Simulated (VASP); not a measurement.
# Atomic motion in the optical modes of SnSe₂

SnSe₂ (space group P3̄m1, No. 164); a = 3.824 Å and c = 6.140 Å. Drawn are two of the zone-centre modes. The arrows give direction and relative size of each atom's displacement. Modes computed with PBEsol in VASP (6 × 6 × 4 k-points), at the computed lattice constants.

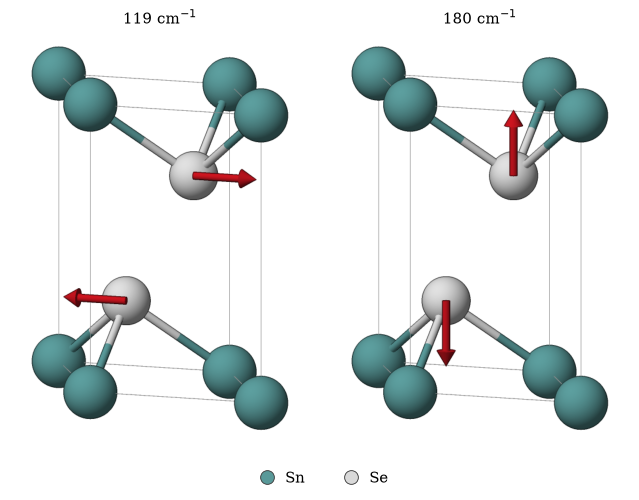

The mode at 119 cm⁻¹ is twofold, so the motion can also point elsewhere; in it the Sn atom stays at rest and the Se atoms move. It absorbs no infrared light. The mode at 180 cm⁻¹: the Sn atom stays at rest and the Se atoms move. It absorbs no infrared light.

Its layers are held together partly by dispersion forces, which PBEsol leaves out, so spacings and soft modes between them are uncertain.

Cost of the run (VASP, DFPT phonons and dielectric response, PBEsol, SnSe2, 3 atoms, k-mesh 6×6×4, cutoff 450 eV): 3.2 min of wall time on 2 MPI ranks of Intel Xeon 6975P-C (Granite Rapids), shared host.
